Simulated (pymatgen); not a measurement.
# NaFe₂Mo₃O₁₂: powder lines when the lattice is scaled

NaFe₂Mo₃O₁₂, triclinic, space group P1̄ (No. 2), a = 6.925 Å, b = 6.951 Å, c = 11.060 Å, α = 80.2°, β = 83.7° and γ = 80.8°. Kinematic patterns for Cu Kα radiation (1.5418 Å), computed for this cell and for copies with all axes scaled by +1.0 % and +2.0 %.

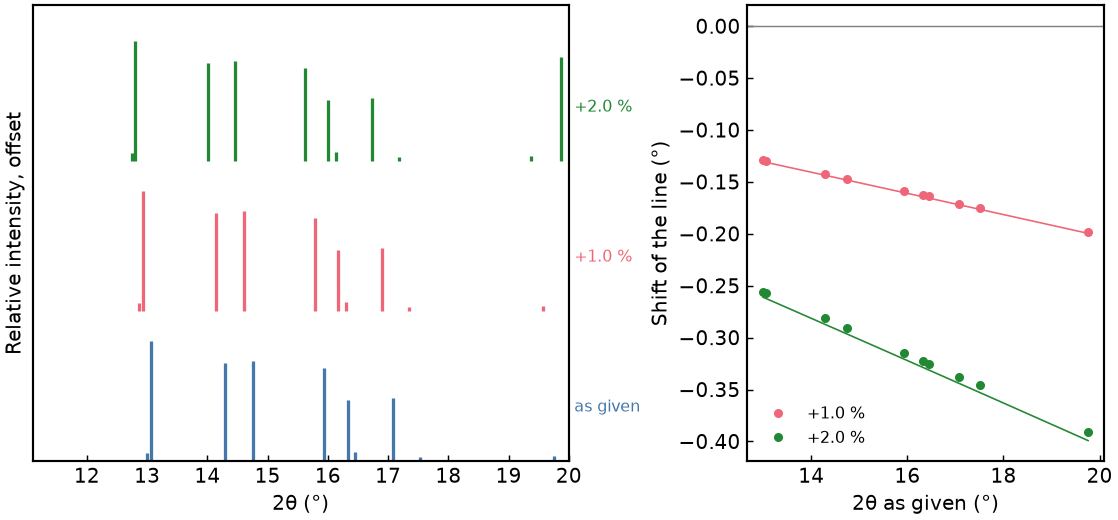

When every axis grows by 2.0 %, (100) at 13.00° moves by −0.26° and (11̄0) at 19.76° by −0.39°. Differentiating Bragg's law gives Δ(2θ) = −2 tan θ · Δd/d (the curves on the right), so the same strain shifts lines at high angles most. That's why lattice constants are best taken from them.

Wall times of the underlying runs (pymatgen, X-ray powder pattern, NaFe2Mo3O12): 2 runs, 1.2 s each, on 1 thread of Arm Neoverse V2, shared host.
